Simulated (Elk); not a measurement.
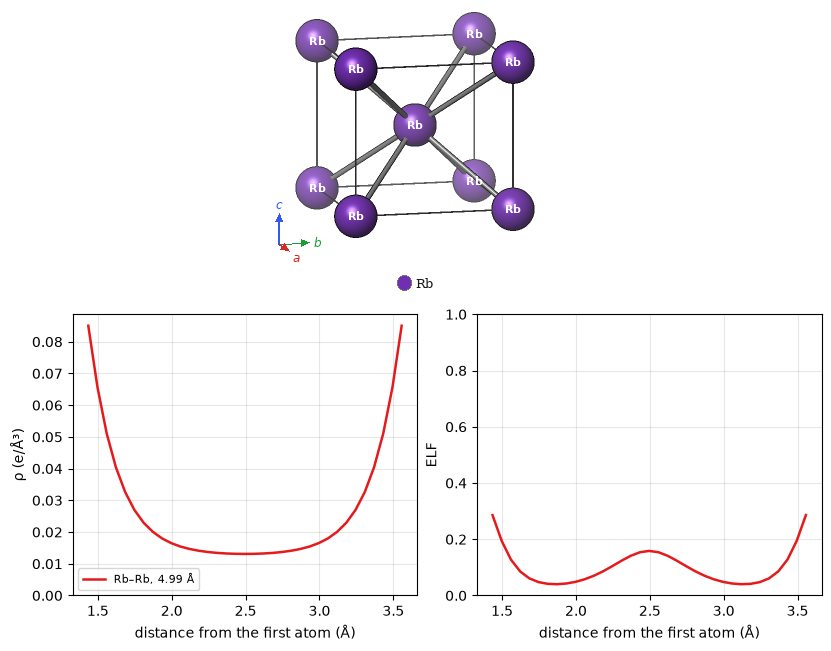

*Rb. Electron density and electron localisation function along straight lines between neighbouring atoms. The curves leave out the atomic cores. The structure is drawn too.*

Space group I4/mmm; a structure from a database of computed crystals, not necessarily the ambient phase.

These are results of Elk 11.2.3 (patched build), Elk Kohn-Sham DFT of a periodic cell, PBE, APW+lo with extra local orbitals, not measurements.

The calculation treats all electrons.

### What can be read from the curves?

Rb–Rb (4.99 Å): the density is about 0.01 e/Å³ at the midpoint; the ELF is about 0.15 at the midpoint: no shared electron pair shows on this line.

Run time: the PBE single point behind this took 16 s on 4 threads of Intel Xeon 6975P-C (Granite Rapids). The command was `OMP_NUM_THREADS=4 elk`. The host was shared with other jobs, which can slow a run.
